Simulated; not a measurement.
# AlAs: thermal expansion from first principles

AlAs, cubic, space group F4̄3m (No. 216), a = 5.629 Å. Computed with LDA phonons from the program in the quasi-harmonic approximation.

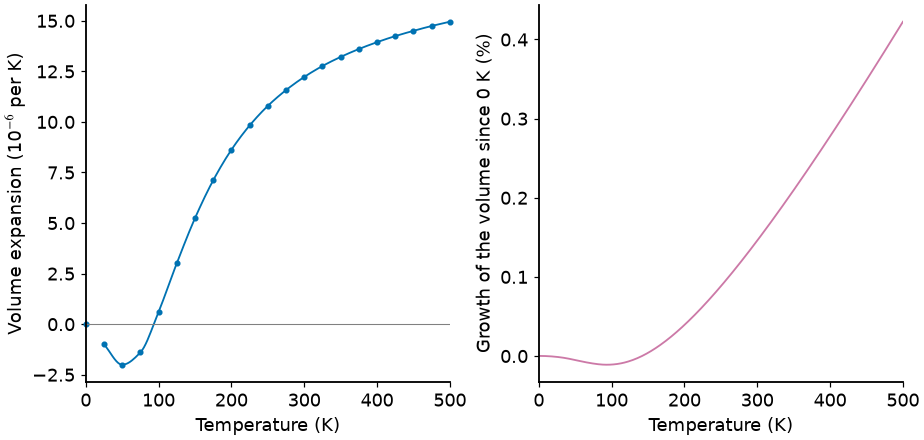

At 300 K the volume grows by 12.2 × 10⁻⁶ per kelvin, which is 4.1 × 10⁻⁶ for a length. Below about 90 K the coefficient is negative: there the crystal contracts as it warms. From 0 to 500 K the volume grows by 0.42 % in all. The quasi-harmonic approximation behind this lets the phonons depend on the volume and on nothing else, which fails near melting.

Run time: 82 s on 4 threads of Arm Neoverse V1, shared host (DFPT phonons, LDA, AlAs, 2 atoms, k-mesh 8×8×8, cutoff 420 eV, q-mesh 4×4×4).
